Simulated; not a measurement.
# Relaxation around Ni on the Al site in Al₂O₃

Ni on the Al site in Al₂O₃, a crystal with space group R3̄c: neutral, in a supercell of 80 atoms whose total spin moment was set to 1 μB. The atoms were relaxed with PBEsol.

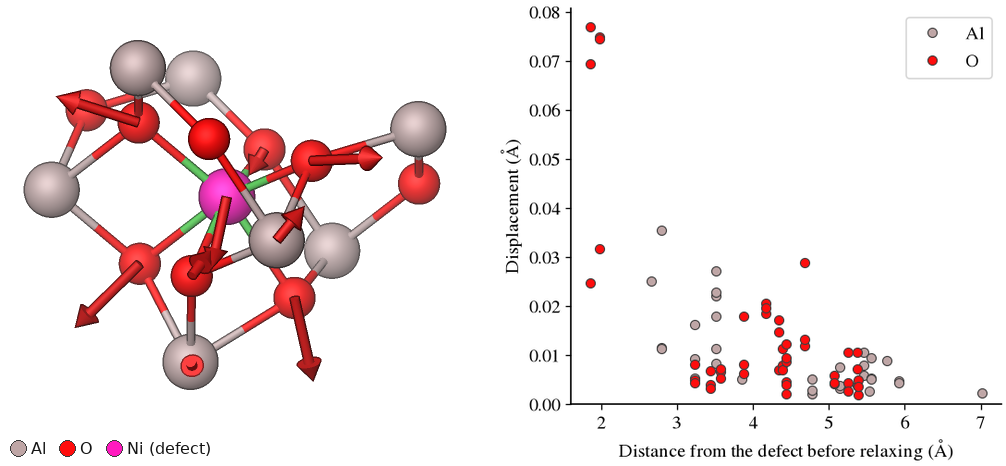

Left: the surroundings of the defect before relaxing, with arrows 20 times as long as the displacements. Right: how far each other atom moves.

The nearest neighbours of the Ni atom are six O. Some of them move toward it and others away: O from 1.86–1.97 Å to 1.87–2.01 Å. The largest displacement of another atom is 0.08 Å; beyond 4.8 Å, half the shortest distance between a defect and its periodic image, no atom moves by more than 0.02 Å.

Run time: 3.5 min on 4 threads of Arm Neoverse V1, shared host (relaxation of atoms, PBEsol, spin-polarised, Al31NiO48, 80 atoms, k-mesh 1×1×1, cutoff 420 eV).
